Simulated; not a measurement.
**Fermi-contact shifts in Li2VSiO5**

Aim: the shifts that the unpaired electrons of V give to the NMR lines of 7Li, 29Si and 17O in Li2VSiO5 at 320 K.

Method: DFT, PBEsol+U, plane-wave PAW, default files (PAW set soft_2), collinear spin, scalar-relativistic.

### 1. The structure

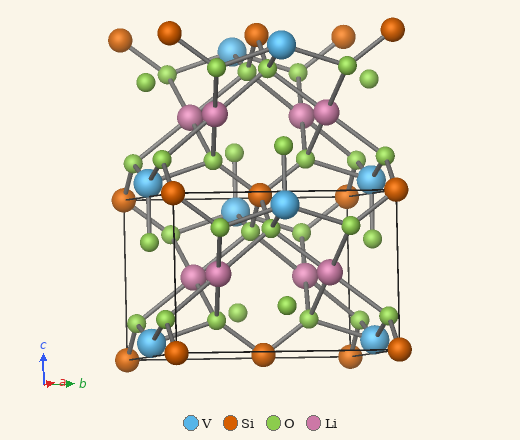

The cell as given, slightly off an axis (vanadium blue, silicon orange, oxygen green, lithium pink). 1×1×2 cells are drawn. Bonds to atoms that aren't drawn are left out. Some periodic images of atoms are drawn too.

The cell is an entry of the Crystallography Open Database; it need not be the form that is stable at ambient conditions. The atoms were relaxed beforehand at this level of theory at fixed cell, with all moments parallel.

### 2. The ferromagnetic state

The hyperfine field is read from the state with all V moments parallel, which stands for the saturated paramagnet. A Hubbard U holds the open shell closer to the ion than the plain functional does, which changes how much spin reaches the ligands.

input.yaml reads:

```yaml
crystal:
  lattice:
    - [6.355, 0.0, 0.0]
    - [0.0, 6.355, 0.0]
    - [0.0, 0.0, 4.449]
  atoms:
    - { symbol: V, position: [0.0, 0.5, 0.9163592474], spin: 1.0 }
    - { symbol: V, position: [0.5, 0.0, 0.0836407526], spin: 1.0 }
    - { symbol: Si, position: [0.5, 0.5, 0.0] }
    - { symbol: Si, position: [0.0, 0.0, 0.0] }
    - { symbol: O, position: [0.0, 0.5, 0.2856546961] }
    - { symbol: O, position: [0.5, 0.0, 0.7143453039] }
    - { symbol: O, position: [0.0, 0.7930109354, 0.7804955896] }
    - { symbol: O, position: [0.7069890646, 0.5, 0.7804955896] }
    - { symbol: O, position: [0.0, 0.2069890646, 0.7804955896] }
    - { symbol: O, position: [0.2930109354, 0.5, 0.7804955896] }
    - { symbol: O, position: [0.5, 0.7069890646, 0.2195044104] }
    - { symbol: O, position: [0.2069890646, 0.0, 0.2195044104] }
    - { symbol: O, position: [0.5, 0.2930109354, 0.2195044104] }
    - { symbol: O, position: [0.7930109354, 0.0, 0.2195044104] }
    - { symbol: Li, position: [0.25, 0.75, 0.5] }
    - { symbol: Li, position: [0.25, 0.25, 0.5] }
    - { symbol: Li, position: [0.75, 0.25, 0.5] }
    - { symbol: Li, position: [0.75, 0.75, 0.5] }
magnetization:
  spin_polarized: true
kpoints:
  mp_grid: { grid: [4, 4, 5] }
scf:
  lower_state_search: "off"
  occupations: { method: fermi_dirac, width: 0.02 }
hamiltonian:
  xc: pbesol
  hubbard: [{ species: V, l: d, u_eff: 3.25 }]
output:
  efg:
    contact_densities: true
    quadrupole_moments_barn: { V: -0.052, O: -0.02558, Li: -0.0401 }
  forces: false
  write_density: true
  write_potential: true
  elf: true
  volumetric_format: npy
```

Launch:

```
dft run input.yaml --threads 4 --pin off --max-ram 16384MiB --backend cpu --events-out ev --progress --plain --runs-dir out
```

Numbers of over 12 decimals in the logs are rounded to 6 here.

The log of the run:

```text
[a pick of lines, long numbers rounded; other set-up, energy and force rows are left out]
Functional definition: PBEsol
Crystal: 18 atoms, lattice volume = 179.677 Å³
Basis set: ecut = 420 eV, 3499 PW (Γ)
Symmetry: 16 space group operations
Magnetic group: BNS 129.411 (UNI 1071), of the structure as read, at distance tolerance 5.6e-5 Å
k-points: 18 of 80
Functional: x = pbesol(κ = 0.804, μ = 0.123457), c = pbesol(β = 0.046)
SCF iter   1: F=—  HF=-13452.814614 eV  |F-HF|=—  |Δ(HF+E_count)|=         —  Δρ=7.53e-2 (↑7.53e-2 ↓5.20e-2)  dr2=3.64e1  dr2_m=6.64e-1  M=2.000 μB ∫|m|=3.311 μB  β_m=1.00  ethr=3.10e-3  ⟨swp⟩=5.9  Hψ=9718  notcnv=0  defer=70
preconditioner: auto → Resta (q_TF=auto, 2.499 Å⁻¹)  ε∞=4.8  [insulator: Δε(μ)=0.838 eV  Ē_g=12.923 eV  σ=0.020 eV  W_gap=1.00  n_scr=46 (ndim 8)  ℏωp=25.1 eV  f_vac=0.000  D(μ)=0.00/eV (n_scr^D=0)  ε∞_Penn≈4.8]
SCF iter   2: F=—  HF=-13449.081732 eV  |F-HF|=—  |Δ(HF+E_count)|=    3.73e0  Δρ=3.66e-2 (↑3.66e-2 ↓2.99e-2)  dr2=7.44e0  dr2_m=6.84e-2  M=2.000 μB ∫|m|=2.844 μB  β_m=0.30  ethr=3.10e-3  ⟨swp⟩=3.0  Hψ=5556  notcnv=0  defer=352
SCF iter   3: F=—  HF=-13448.421041 eV  |F-HF|=—  |Δ(HF+E_count)|=   6.61e-1  Δρ=1.97e-2 (↑1.97e-2 ↓1.77e-2)  dr2=2.43e0  dr2_m=2.34e-2  M=2.000 μB ∫|m|=2.912 μB  β_m=0.30  ethr=3.10e-3  ⟨swp⟩=2.0  Hψ=3963  notcnv=0  defer=352
SCF iter   4: F=—  HF=-13448.250927 eV  |F-HF|=—  |Δ(HF+E_count)|=   1.70e-1  Δρ=1.10e-2 (↑1.05e-2 ↓1.10e-2)  dr2=4.37e-1  dr2_m=1.49e-2  M=2.000 μB ∫|m|=2.864 μB  β_m=0.30  ethr=2.29e-3  ⟨swp⟩=2.2  Hψ=4194  notcnv=0  defer=363
SCF iter   5: F=—  HF=-13448.414189 eV  |F-HF|=—  |Δ(HF+E_count)|=   1.63e-1  Δρ=9.64e-3 (↑9.64e-3 ↓4.45e-3)  dr2=3.87e-1  dr2_m=1.96e-2  M=2.000 μB ∫|m|=2.732 μB  β_m=0.30  ethr=4.12e-4  ⟨swp⟩=2.1  Hψ=3779  notcnv=0  defer=381
SCF iter   6: F=—  HF=-13448.443311 eV  |F-HF|=—  |Δ(HF+E_count)|=   2.91e-2  Δρ=3.85e-3 (↑3.85e-3 ↓2.20e-3)  dr2=4.09e-2  dr2_m=8.83e-3  M=2.000 μB ∫|m|=2.728 μB  β_m=1.00  ethr=3.65e-4  ⟨swp⟩=2.0  Hψ=3177  notcnv=0  defer=380
SCF iter   7: F=—  HF=-13448.491985 eV  |F-HF|=—  |Δ(HF+E_count)|=   4.87e-2  Δρ=3.26e-3 (↑3.22e-3 ↓3.26e-3)  dr2=8.66e-2  dr2_m=5.92e-5  M=2.000 μB ∫|m|=2.718 μB  β_m=1.00  ethr=3.86e-5  ⟨swp⟩=3.0  Hψ=4685  notcnv=0  defer=386
SCF iter   8: F=—  HF=-13448.495824 eV  |F-HF|=—  |Δ(HF+E_count)|=   3.84e-3  Δρ=9.37e-4 (↑4.00e-4 ↓9.37e-4)  dr2=2.19e-3  dr2_m=3.08e-4  M=2.000 μB ∫|m|=2.673 μB  β_m=0.30  ethr=3.86e-5  ⟨swp⟩=2.1  Hψ=3493  notcnv=0  defer=398
SCF iter   9: F=—  HF=-13448.505124 eV  |F-HF|=—  |Δ(HF+E_count)|=   9.30e-3  Δρ=5.67e-4 (↑5.67e-4 ↓5.64e-4)  dr2=5.68e-5  dr2_m=5.02e-4  M=2.000 μB ∫|m|=2.651 μB  β_m=0.30  ethr=2.07e-6  ⟨swp⟩=2.0  Hψ=4150  notcnv=0  defer=402
SCF iter  10: F=—  HF=-13448.509960 eV  |F-HF|=—  |Δ(HF+E_count)|=   4.84e-3  Δρ=6.90e-4 (↑6.90e-4 ↓4.58e-4)  dr2=1.31e-4  dr2_m=5.34e-4  M=2.000 μB ∫|m|=2.634 μB  β_m=0.30  ethr=5.36e-8  ⟨swp⟩=2.0  Hψ=4110  notcnv=0  defer=402
[...]
SCF iter  12: F=—  HF=-13448.513988 eV  |F-HF|=—  |Δ(HF+E_count)|=   1.43e-3  Δρ=6.16e-4 (↑6.16e-4 ↓4.03e-4)  dr2=1.23e-4  dr2_m=4.26e-4  M=2.000 μB ∫|m|=2.609 μB  β_m=0.30  ethr=8.63e-9  ⟨swp⟩=2.1  Hψ=4026  notcnv=0  defer=402
SCF iter  13: F=—  HF=-13448.514776 eV  |F-HF|=—  |Δ(HF+E_count)|=   7.88e-4  Δρ=4.53e-4 (↑4.49e-4 ↓4.53e-4)  dr2=6.49e-7  dr2_m=3.35e-4  M=2.000 μB ∫|m|=2.600 μB  β_m=0.30  ethr=8.63e-9  ⟨swp⟩=2.4  Hψ=4265  notcnv=0  defer=402
SCF iter  14: F=—  HF=-13448.515232 eV  |F-HF|=—  |Δ(HF+E_count)|=   4.55e-4  Δρ=4.27e-4 (↑4.27e-4 ↓3.86e-4)  dr2=5.22e-6  dr2_m=2.72e-4  M=2.000 μB ∫|m|=2.592 μB  β_m=0.30  ethr=6.13e-10  ⟨swp⟩=3.0  Hψ=4538  notcnv=0  defer=402
SCF iter  15: F=—  HF=-13448.515501 eV  |F-HF|=—  |Δ(HF+E_count)|=   2.70e-4  Δρ=3.83e-4 (↑3.26e-4 ↓3.83e-4)  dr2=8.28e-6  dr2_m=2.07e-4  M=2.000 μB ∫|m|=2.585 μB  β_m=0.30  ethr=6.13e-10  ⟨swp⟩=3.0  Hψ=4498  notcnv=0  defer=402
SCF iter  16: F=—  HF=-13448.515663 eV  |F-HF|=—  |Δ(HF+E_count)|=   1.61e-4  Δρ=3.33e-4 (↑3.33e-4 ↓2.99e-4)  dr2=2.40e-6  dr2_m=1.64e-4  M=2.000 μB ∫|m|=2.579 μB  β_m=0.55  ethr=6.13e-10  ⟨swp⟩=2.8  Hψ=4321  notcnv=0  defer=402
SCF iter  17: F=—  HF=-13448.515975 eV  |F-HF|=—  |Δ(HF+E_count)|=   3.12e-4  Δρ=3.13e-4 (↑7.89e-5 ↓3.13e-4)  dr2=2.71e-4  dr2_m=2.49e-5  M=2.000 μB ∫|m|=2.561 μB  β_m=0.51  ethr=6.13e-10  ⟨swp⟩=3.5  Hψ=5904  notcnv=0  defer=402
SCF iter  18: F=—  HF=-13448.515957 eV  |F-HF|=—  |Δ(HF+E_count)|=   1.76e-5  Δρ=6.80e-5 (↑6.80e-5 ↓5.34e-5)  dr2=1.13e-6  dr2_m=5.93e-6  M=2.000 μB ∫|m|=2.551 μB  β_m=0.75  ethr=6.13e-10  ⟨swp⟩=3.2  Hψ=5026  notcnv=0  defer=402
SCF iter  19: F=—  HF=-13448.515966 eV  |F-HF|=—  |Δ(HF+E_count)|=   9.15e-6  Δρ=2.16e-5 (↑9.76e-6 ↓2.16e-5)  dr2=1.05e-6  dr2_m=1.47e-7  M=2.000 μB ∫|m|=2.549 μB  β_m=0.71  ethr=6.13e-10  ⟨swp⟩=2.4  Hψ=4172  notcnv=0  defer=402
SCF iter  20: F=—  HF=-13448.515966 eV  |F-HF|=—  |Δ(HF+E_count)|=   3.19e-8  Δρ=8.50e-6 (↑8.50e-6 ↓4.94e-6)  dr2=2.37e-7  dr2_m=1.80e-8  M=2.000 μB ∫|m|=2.549 μB  β_m=0.62  ethr=6.13e-10  ⟨swp⟩=2.0  Hψ=3772  notcnv=0  defer=402
SCF iter  21: F=-13448.515966 eV  HF=-13448.515966 eV  |F-HF|=8.19e-10  |Δ(HF+E_count)|=   4.49e-8  Δρ=2.16e-6 (↑2.16e-6 ↓1.65e-6)  dr2=3.87e-9  dr2_m=5.05e-9  M=2.000 μB ∫|m|=2.549 μB  ethr=9.43e-11  ⟨swp⟩=11.3  Hψ=9967  notcnv=0
[...]
Free energy (F): -13448.515966 eV
Fermi energy:    7.448879 eV
--- PAW observables at the nuclei: V_zz in 10²¹ V/m², potentials from the cell's mean, atoms counted from 1 ---
  atom   1  V  V_zz =   +10.687770   η = 0.0000   by run symmetry: allowed   C_q = -13.4383 MHz
            electrostatic potential = -2686.459959 V   contact ρ = 65848.050987 e/Å³   contact ρ_s (e/Å³): all electrons -1.004704, valence +0.806237
  atom   2  V  V_zz =   +10.687770   η = 0.0000   by run symmetry: allowed   C_q = -13.4383 MHz
            electrostatic potential = -2686.459959 V   contact ρ = 65848.050987 e/Å³   contact ρ_s (e/Å³): all electrons -1.004704, valence +0.806237
  atom   3  Si V_zz =    +0.236722   η = 0.0000   by run symmetry: allowed
            electrostatic potential = -1357.771696 V   contact ρ = 12753.519096 e/Å³   contact ρ_s (e/Å³): all electrons -0.009438, valence -0.007987
  atom   4  Si V_zz =    +0.236722   η = 0.0000   by run symmetry: allowed
            electrostatic potential = -1357.771696 V   contact ρ = 12753.519096 e/Å³   contact ρ_s (e/Å³): all electrons -0.009438, valence -0.007987
  atom   5  O  V_zz =    -0.546157   η = 0.0000   by run symmetry: allowed   C_q = +0.3378 MHz
            electrostatic potential = -620.697738 V   contact ρ = 2146.151333 e/Å³   contact ρ_s (e/Å³): all electrons -0.054806, valence -0.210549
  atom   6  O  V_zz =    -0.546157   η = 0.0000   by run symmetry: allowed   C_q = +0.3378 MHz
            electrostatic potential = -620.697738 V   contact ρ = 2146.151333 e/Å³   contact ρ_s (e/Å³): all electrons -0.054806, valence -0.210549
  atom   7  O  V_zz =    +5.982717   η = 0.7954   by run symmetry: allowed   C_q = -3.7004 MHz
            electrostatic potential = -621.290629 V   contact ρ = 2141.733701 e/Å³   contact ρ_s (e/Å³): all electrons -0.066201, valence -0.064602
  atom   8  O  V_zz =    +5.982717   η = 0.7954   by run symmetry: allowed   C_q = -3.7004 MHz
            electrostatic potential = -621.290629 V   contact ρ = 2141.733701 e/Å³   contact ρ_s (e/Å³): all electrons -0.066201, valence -0.064602
  atom   9  O  V_zz =    +5.982717   η = 0.7954   by run symmetry: allowed   C_q = -3.7004 MHz
            electrostatic potential = -621.290629 V   contact ρ = 2141.733701 e/Å³   contact ρ_s (e/Å³): all electrons -0.066201, valence -0.064602
  atom  10  O  V_zz =    +5.982717   η = 0.7954   by run symmetry: allowed   C_q = -3.7004 MHz
            electrostatic potential = -621.290629 V   contact ρ = 2141.733701 e/Å³   contact ρ_s (e/Å³): all electrons -0.066201, valence -0.064602
  atom  11  O  V_zz =    +5.982717   η = 0.7954   by run symmetry: allowed   C_q = -3.7004 MHz
            electrostatic potential = -621.290629 V   contact ρ = 2141.733701 e/Å³   contact ρ_s (e/Å³): all electrons -0.066201, valence -0.064602
  atom  12  O  V_zz =    +5.982717   η = 0.7954   by run symmetry: allowed   C_q = -3.7004 MHz
            electrostatic potential = -621.290629 V   contact ρ = 2141.733701 e/Å³   contact ρ_s (e/Å³): all electrons -0.066201, valence -0.064602
  atom  13  O  V_zz =    +5.982717   η = 0.7954   by run symmetry: allowed   C_q = -3.7004 MHz
            electrostatic potential = -621.290629 V   contact ρ = 2141.733701 e/Å³   contact ρ_s (e/Å³): all electrons -0.066201, valence -0.064602
  atom  14  O  V_zz =    +5.982717   η = 0.7954   by run symmetry: allowed   C_q = -3.7004 MHz
            electrostatic potential = -621.290629 V   contact ρ = 2141.733701 e/Å³   contact ρ_s (e/Å³): all electrons -0.066201, valence -0.064602
  atom  15  Li V_zz =    +0.262995   η = 0.0327   by run symmetry: allowed   C_q = -0.2550 MHz
            electrostatic potential = -169.498446 V   contact ρ = 92.958658 e/Å³   contact ρ_s (e/Å³): all electrons +0.013749, valence +0.013618
  atom  16  Li V_zz =    +0.262995   η = 0.0327   by run symmetry: allowed   C_q = -0.2550 MHz
            electrostatic potential = -169.498446 V   contact ρ = 92.958658 e/Å³   contact ρ_s (e/Å³): all electrons +0.013749, valence +0.013618
  atom  17  Li V_zz =    +0.262995   η = 0.0327   by run symmetry: allowed   C_q = -0.2550 MHz
            electrostatic potential = -169.498446 V   contact ρ = 92.958658 e/Å³   contact ρ_s (e/Å³): all electrons +0.013749, valence +0.013618
  atom  18  Li V_zz =    +0.262995   η = 0.0327   by run symmetry: allowed   C_q = -0.2550 MHz
            electrostatic potential = -169.498446 V   contact ρ = 92.958658 e/Å³   contact ρ_s (e/Å³): all electrons +0.013749, valence +0.013618
--- Band table (eV; the first three rows and the last of 36) ---
  k-point 0 ↑: bands = ["-58.6551", "-58.6550", "-36.6230", "-36.6168", "-36.6168", "-36.6118", "-33.0606", "-33.0603", "-32.4315", "-32.4315", "-32.4308", "-32.4308", "-13.1196", "-12.6541", "-11.7627", "-11.3522", "-11.3522", "-11.3183", "-11.3183", "-11.1822", "-10.9227", "-10.9128", "-1.2671", "-0.2611", "0.2031", "1.0253", "1.0253", "1.0821", "1.0848", "1.5476", "1.5476", "1.6904", "1.9813", "2.3461", "2.3612",  [...]
  k-point 1 ↑: bands = ["-58.6551", "-58.6550", "-36.6230", "-36.6165", "-36.6165", "-36.6116", "-33.0618", "-33.0615", "-32.4315", "-32.4315", "-32.4306", "-32.4306", "-13.0740", "-12.6042", "-11.7743", "-11.3629", "-11.3629", "-11.3005", "-11.3005", "-11.2463", "-10.9203", "-10.8781", "-1.3504", "-0.2774", "0.1336", "0.8505", "0.8505", "0.9550", "1.0605", "1.2248", "1.2248", "1.7153", "2.1180", "2.2772", "2.3698",  [...]
  k-point 2 ↑: bands = ["-58.6550", "-58.6550", "-36.6231", "-36.6161", "-36.6161", "-36.6111", "-33.0638", "-33.0635", "-32.4316", "-32.4316", "-32.4304", "-32.4304", "-12.9931", "-12.5119", "-11.8100", "-11.3717", "-11.3717", "-11.3613", "-11.2800", "-11.2800", "-10.8782", "-10.8487", "-1.4880", "-0.2999", "0.0481", "0.6263", "0.6263", "0.8208", "0.8607", "0.8607", "1.0264", "1.3193", "1.7085", "2.3974", "2.3974",  [...]
  k-point 17 ↓: bands = ["-57.6259", "-57.6259", "-36.6144", "-36.6144", "-36.6137", "-36.6137", "-32.5911", "-32.5911", "-31.1491", "-31.1491", "-31.1471", "-31.1471", "-12.6061", "-12.6061", "-11.7640", "-11.7640", "-11.4266", "-11.4266", "-11.2099", "-11.2099", "-10.9657", "-10.9657", "-0.8847", "-0.8847", "0.4323", "0.4323", "1.0066", "1.0066", "1.8455", "1.8455", "1.9610", "1.9610", "1.9884", "1.9884", "2.3976", [...]
Occupation matrices written to <dir>
[key lines of the parts left out:]
SCF converged after 21 iterations
Magnetization: 2.0000 μB (54.0000 up, 52.0000 down)
```

Run time: 22 s. Hardware: 4 threads of Arm Neoverse V1, shared host; peak memory 0.91 GiB; 85 s of CPU time.

The cell holds 2.00 μB on 2 V, so S = 0.50. The contact field is B = (2μ₀/3) μB ρ_s, 7.769 T for 1 e/Å³, and A_iso = γB/(2πS) sums over all ions. The valence part leaves out the polarisation of the shells that the files keep in the core (H has none; for Li and Na most or all inner electrons count as valence):

```tsv
site	atom	atoms in cell	links to V	field (T)	valence part (T)	A_iso (MHz)
Li	15	4	4 V through links of 94° (4) and 113° (2)	0.107	0.106	3.54
Si	3	2	4 V through links of 125° (4)	-0.0733	-0.0621	1.24
O(1)	5	2	bonded to 1 V at 1.64 Å	-0.426	-1.64	4.92
O(2)	7	8	bonded to 1 V at 1.96 Å	-0.514	-0.502	5.94
```

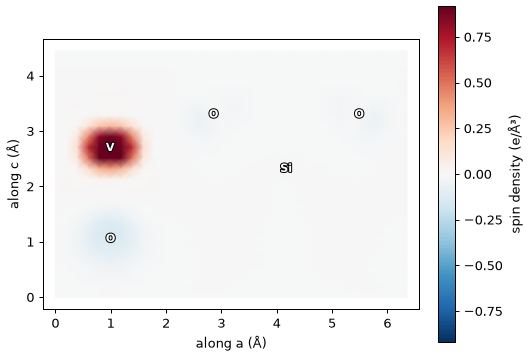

Spin density in the ac plane at fractional y = 0.000, with atoms of V and Si and O within 0.2 Å of it. The map starts off the cell's origin, so that atoms lie inside it.

(Part 1 of 2 ends here.)

[Logs are printed without paths, hosts, clocks, repeated set-up lines and the standing remarks that a program may print on its own settings, such as how far it seeks lower states.]

[Hosts, paths, dates, database ids (printed as entryN), source tags and the programs' standing remarks are cut or masked in the printed files.]
